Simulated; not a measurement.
# How much light does one layer of SnS absorb?

A sheet of SnS, with a period of 4.305 Å along x and 4.078 Å along y. Its cell was built from a single layer of GeS, with all Ge replaced by Sn. The program computed the response with PBE and spin–orbit coupling, for independent particles, on a mesh of 12 × 12 × 1 k-points, with Gaussian lines of 0.17 eV full width. The curve is for a free sheet in a vacuum, with light falling on it at a right angle.

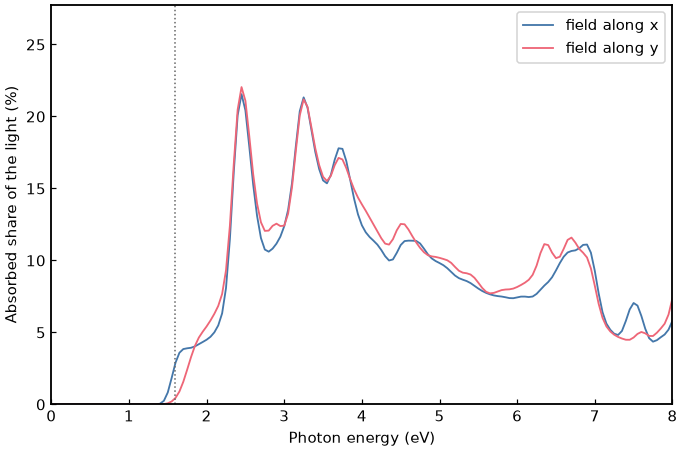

The dotted line marks the smallest vertical gap on the mesh, 1.59 eV. In the range drawn, with the field along x, absorption is strongest at 2.5 eV, where the sheet takes up 21.5 % of the light. With the field along y, absorption is strongest at 2.5 eV, where the sheet takes up 22.0 % of the light.

The attraction between electron and hole, which binds excitons especially strongly in sheets, is left out. Local fields are left out too. PBE as a rule gives too small a gap, which the missing attraction, strong in sheets, offsets in part. Whether the sheet is stable in this form isn't tested.

Run time: 6.2 min on 4 threads of Intel Xeon Platinum 8375C at 2.90GHz (Ice Lake), shared host (SCF and optical response, PBE, spin-orbit, SnS, 4 atoms, k-mesh 6×7×1, cutoff 420 eV, dense mesh 12×12×1).
